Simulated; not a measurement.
**Single-point calculation, with input and output: TaSi2**

System: TaSi2 (P6₄22, 9 atoms in the cell).
Method: DFT r2SCAN, scalar-relativistic, plane waves, PAW, no spin polarisation.

The structure derives from an entry of the Crystallography Open Database. Figures and captions count atoms from 1; the log counts them from 0 in places.

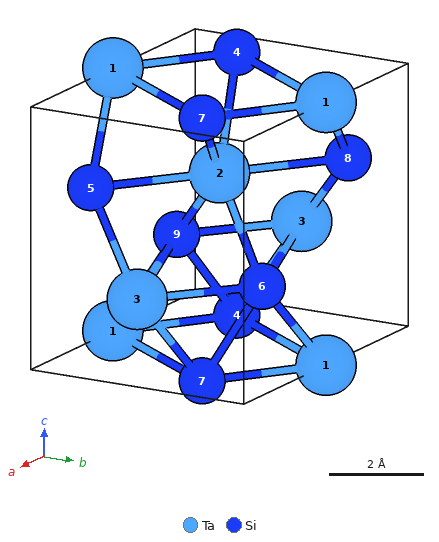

Fig. 1: The structure (ball-and-stick view of the cell of the calculation, seen at an oblique angle; atoms are numbered from 1 in the order of the input). An atom can appear more than once, as a periodic image.

**Input file**
```yaml
crystal:
  lattice:
    - [4.7839004637, 0.0, 0.0]
    - [-2.3919502318, 4.1429793307, 0.0]
    - [0.0, 0.0, 6.57]
  atoms:
    - { symbol: Ta, position: [0.5, 0.0, 0.0] }
    - { symbol: Ta, position: [0.5, 0.5, 0.6666666667] }
    - { symbol: Ta, position: [0.0, 0.5, 0.3333333333] }
    - { symbol: Si, position: [0.15897, 0.31794, 0.0] }
    - { symbol: Si, position: [0.84103, 0.15897, 0.6666666667] }
    - { symbol: Si, position: [0.68206, 0.84103, 0.3333333333] }
    - { symbol: Si, position: [0.84103, 0.68206, 0.0] }
    - { symbol: Si, position: [0.15897, 0.84103, 0.6666666667] }
    - { symbol: Si, position: [0.31794, 0.15897, 0.3333333333] }
basis:
  ecutwfc: 500
kpoints:
  mp_grid: { grid: [6, 6, 4] }
hamiltonian:
  xc: r2scan
scf:
  occupations: { method: gaussian, width: 0.1 }
output:
  forces: true
  stress: true
  eigenvalues: true
```

Machine: 2 threads of Intel Xeon (Granite Rapids), 192 GiB of memory available, shared host.

Launch command:
```bash
dft run input.yaml --threads 2 --pin off --max-ram 5120MiB --backend cpu --events-out ev --progress --plain --runs-dir out
```

**Output**
```
Engine: dft, x86_64-unknown-linux-gnu
Pseudopotentials: kind: paw
Pseudopotential: Ta, paw, valence charge 13, recommended cutoff 500 eV (meta_gga), Ta.paw
Pseudopotential: Si, paw, valence charge 4, recommended cutoff 500 eV (meta_gga), Si.paw
Functional definition: r2SCAN
  parameter k0 = 0.174
  parameter k1 = 0.065
  parameter a1 = 4.9479
  exchange = r2scan_x(k0 = k0, k1 = k1, a1 = a1)
  correlation = r2scan_c
Crystal: 9 atoms, lattice volume = 130.215 Å³
Basis set: ecut = 500 eV, 3281 PW (Γ), exchange–correlation on 144×144×192 points (64 copies of the dense FFT grid, shifted against one another)
Bands: 41, of which v1, the nominal top of the filled ones, is band 32 counted from 1 (31 counted from 0)
Symmetry: 12 space group operations
Space group: P6422 (ITA 181), of the structure as read, at distance tolerance 5.1e-5 Å
k-points: 21 of 144 (time reversal used)
Non-local potential: Ta, projectors of the file, l = 0: 3, l = 1: 2, l = 2: 2, l = 3: 1
Non-local potential: Si, projectors of the file, l = 0: 2, l = 1: 2, l = 2: 2
PAW form: soft (Blöchl's): semilocal exchange-correlation on the pseudo side does not see the compensation charge
PAW frozen core: Ta, regenerated for the run's functional (the file was generated under x = pbe(κ = 0.804, μ = 0.2195149727645171), c = pbe(β = 0.06672455060314922))
PAW frozen core: Si, regenerated for the run's functional (the file was generated under x = pbe(κ = 0.804, μ = 0.2195149727645171), c = pbe(β = 0.06672455060314922))
PAW one-centre angular grid: Ta, 590 points (default); XC on 160 Gauss nodes
PAW one-centre angular grid: Si, 302 points (default); XC on 160 Gauss nodes
Initial density: superposition of atomic densities (neutral atoms: chi_scale 0, normalization atom), corrected by the library's trained network
Initial wavefunctions: pseudopotential atomic-orbital guess
Functional: x = r2scan, c = r2scan; τ floored in thin density (d = 2e-4 eV/Å³)
SCF iter   1: F=—  HF=-33671.335451 eV  |F-HF|=—  |Δ(HF+E_count)|=         —  Δρ=8.01e-3  dr2=1.13e-1  dr2_τ=1.14e-1  ethr=1.77e-3  ⟨swp⟩=7.2  Hψ=4044  notcnv=0
preconditioner: auto → Resta (q_TF=auto, 2.417 Å⁻¹)  ε∞=7.8  [insulator: Δε(μ)=0.126 eV  Ē_g=7.800 eV  σ=0.100 eV  W_gap=0.60  n_scr=22 (ndim 8)  ℏωp=20.3 eV  f_vac=0.000  D(μ)=3.20/eV (n_scr^D=22)  ε∞_Penn≈7.8]
SCF iter   2: F=—  HF=-33671.488434 eV  |F-HF|=—  |Δ(HF+E_count)|=   1.53e-1  Δρ=4.09e-3  dr2=1.31e-2  dr2_τ=1.91e-3  ethr=1.80e-4  ⟨swp⟩=2.0  Hψ=1578  notcnv=0  defer=60
SCF iter   3: F=—  HF=-33671.494831 eV  |F-HF|=—  |Δ(HF+E_count)|=   6.40e-3  Δρ=1.94e-3  dr2=3.01e-3  dr2_τ=2.66e-4  ethr=2.09e-5  ⟨swp⟩=2.2  Hψ=1057  notcnv=0  defer=39
automatic band count: iteration 3 solves 40 bands in place of 41: the levels show a gap, and the empty bands left out lie too high to hold charge; the band table lists the bands solved (type scf.n_extra_bands for more)
SCF iter   4: F=—  HF=-33671.496031 eV  |F-HF|=—  |Δ(HF+E_count)|=   1.20e-3  Δρ=1.78e-4  dr2=4.01e-5  dr2_τ=1.74e-6  ethr=4.78e-6  ⟨swp⟩=2.0  Hψ=1208  notcnv=0  defer=39
SCF iter   5: F=—  HF=-33671.496048 eV  |F-HF|=—  |Δ(HF+E_count)|=   1.62e-5  Δρ=3.44e-5  dr2=1.33e-6  dr2_τ=2.45e-7  ethr=6.37e-8  ⟨swp⟩=2.0  Hψ=1211  notcnv=0  defer=39
SCF iter   6: F=—  HF=-33671.496050 eV  |F-HF|=—  |Δ(HF+E_count)|=   2.55e-6  Δρ=1.21e-5  dr2=2.58e-7  dr2_τ=5.57e-9  ethr=1.59e-10  ⟨swp⟩=12.0  Hψ=4329  notcnv=0
SCF iter   7: F=-33671.496050 eV  HF=-33671.496050 eV  |F-HF|=5.46e-10  |Δ(HF+E_count)|=   2.67e-7  Δρ=2.54e-6  dr2=8.46e-9  dr2_τ=8.38e-10  ethr=1.59e-10  ⟨swp⟩=5.9  Hψ=3212  notcnv=0
SCF 1 converged in 7 iterations: F = -33671.496050 eV  dr2 = 8.46e-9
  greatest PAW one-centre occupation: 0.998 electrons in one spin orbital (limit 2), on the Ta atom at site 2 (counted from 0), in its partial waves of l = 0
SCF converged after 7 iterations
Free energy (F): -33671.496050 eV
Harris-Foulkes:  -33671.496050 eV  (|F-HF|=5.46e-10)
Internal energy: -33671.481055 eV  (E = F + TS)
E sigma→0 (E₀):  -33671.488553 eV
Entropy (-TS):   -0.014995 eV (-1.666 meV/atom)
Fermi energy:    15.182905 eV
--- Per-component energies (eV) ---
  E_band       = -301.283739
  E_kinetic    = 1365.192279
  E_local      = -2334.171946  (includes V_loc(G=0)·N_el)
  E_nonlocal   = 190.354923
  E_hartree    = 896.219422
  E_xc         = -933.642216
  E_vxc        = -982.606867  (∫ρ·V_xc dr)
  E_paw        = -28387.092680  (= ΣΔE_a)
  E_vpaw       = -379.054135  (= ΣTr[D̂ρ^β])
  E_aug_tail   = 0.000268  (compensation charges beyond the density's cutoff)
  E_vtau       = 46.565558  (kinetic-family band-sum trace: ∫τ·v_τ [+ j·A + Jᵃ·Aᵃ] dr)
  E_ewald      = -4465.613668
  E_core_change = -2.727439  (= ΣΔE_core)
  E_smearing   = -0.014995  (= −TS)
  E_closure    = 0.000000  (closes the sum)
  Σ components = -33671.496050   (vs F -33671.496050, Δ=0.00e0)
--- Forces (eV/Å), atoms counted from 1 ---
  atom   1  Ta    -0.00000000     0.00000000    -0.00000000
  atom   2  Ta     0.00000000    -0.00000000     0.00000000
  atom   3  Ta     0.00000000    -0.00000000    -0.00000000
  atom   4  Si    -0.00000000    -0.03969021    -0.00000000
  atom   5  Si     0.03437273    -0.01984511     0.00000000
  atom   6  Si     0.03437273     0.01984511    -0.00000000
  atom   7  Si     0.00000000     0.03969021    -0.00000000
  atom   8  Si    -0.03437273     0.01984511     0.00000000
  atom   9  Si    -0.03437273    -0.01984511    -0.00000000
  max |Σ_I F_I| component: 6.94e-17 eV/Å
--- Stress (GPa, compression-positive) ---
       -0.939386      -0.000000       0.000000
       -0.000000      -0.939386       0.000000
        0.000000      -0.000000      -0.604593
  P = ⅓ Tr σ = -0.8278 GPa (-8.278 kbar)
--- Band table (eV; the first three rows and the last of 21) ---
  k-point 0: bands = ["-54.3367", "-54.3195", "-54.3195", "-20.3854", "-20.3846", "-20.3846", "-20.3178", "-20.3178", "-20.2130", "-20.2114", "-20.2041", "-20.2041", "1.0462", "4.5604", "4.5604", "8.2341", "8.9738", "8.9738", "8.9897", "8.9897", "10.1828", "11.0912", "11.0912", "11.4501", "12.4083", "12.4083", "12.5119", "12.5474", "12.5474", "12.8285", "12.8285", "13.4679", "16.0285", "18.4102", "18.4102", "18.9280", "18.9433", "19.0331", "19.3255", "19.3255"]
  k-point 1: bands = ["-54.3351", "-54.3252", "-54.3153", "-20.4221", "-20.3744", "-20.3304", "-20.3242", "-20.3216", "-20.2282", "-20.2265", "-20.2174", "-20.1781", "1.3036", "3.1863", "5.9386", "8.4494", "8.5851", "8.9349", "9.4096", "9.4669", "9.9209", "10.1003", "10.4731", "10.8436", "12.2363", "12.4977", "12.7013", "12.7791", "12.8442", "12.9518", "13.3600", "14.2005", "16.7493", "17.6859", "18.1663", "18.7186", "18.8616", "18.9547", "19.2263", "19.3368"]
  k-point 2: bands = ["-54.3309", "-54.3309", "-54.3138", "-20.4354", "-20.3470", "-20.3470", "-20.3274", "-20.2728", "-20.2728", "-20.2267", "-20.2267", "-20.1676", "2.0469", "2.0469", "6.8132", "8.4412", "8.4958", "8.9674", "8.9674", "9.8673", "9.8673", "10.0122", "10.0122", "10.6423", "12.2226", "12.3378", "12.3378", "12.8102", "12.9163", "13.1683", "13.1683", "16.4216", "16.4216", "18.0018", "18.0018", "18.8676", "18.8676", "18.8842", "18.9718", "19.0321"]
  k-point 20: bands = ["-54.3307", "-54.3223", "-54.3223", "-20.4303", "-20.4045", "-20.4045", "-20.2938", "-20.2938", "-20.2415", "-20.2024", "-20.2024", "-20.1801", "4.1306", "4.1306", "4.7543", "5.6480", "5.6480", "6.7929", "9.5836", "10.0893", "10.0893", "10.4680", "12.1912", "12.1912", "12.4078", "12.4078", "12.4649", "12.6370", "14.3890", "14.3890", "15.0416", "15.0416", "16.2251", "16.8911", "16.8911", "17.6468", "18.2076", "18.2076", "18.8327", "18.9574"]
```

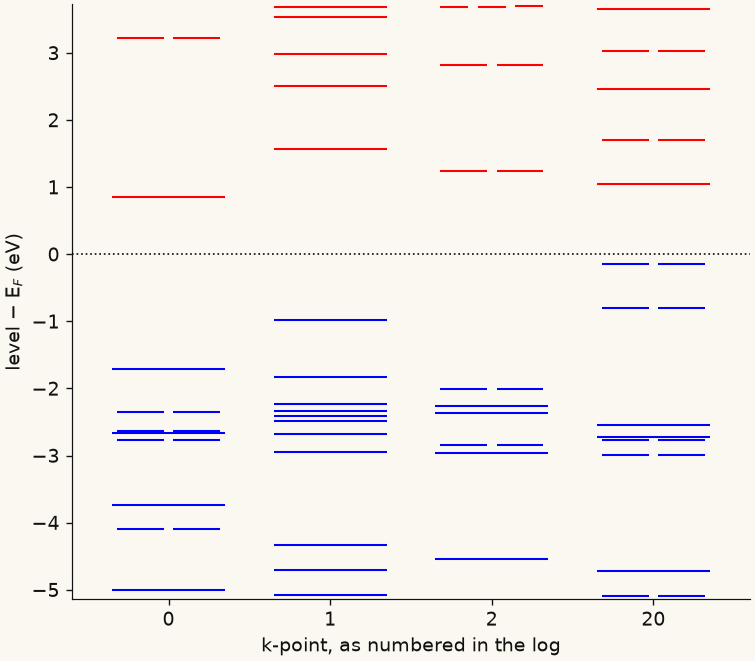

Fig. 2: Kohn–Sham levels near the Fermi level (dotted) at the few k-points that the log prints; levels within 0.02 eV of each other stand side by side. The system is metallic on the full mesh.

**Summary**

| quantity | value |
| --- | --- |
| outcome | converged |
| space group (tolerance 0.01 Å) | P6₄22 (181) |
| electrons treated | 63 |
| free energy | −33671.4961 eV |
| Fermi energy | 15.183 eV |
| gap on the k-point mesh | none (metallic) |
| pressure | −0.83 GPa |
| largest force (length of the vector) | 0.040 eV/Å |
| wall time | 5.5 s (CPU time 11 s) |
| peak memory | 0.65 GiB |

Spin–orbit coupling is left out, which matters for Ta.
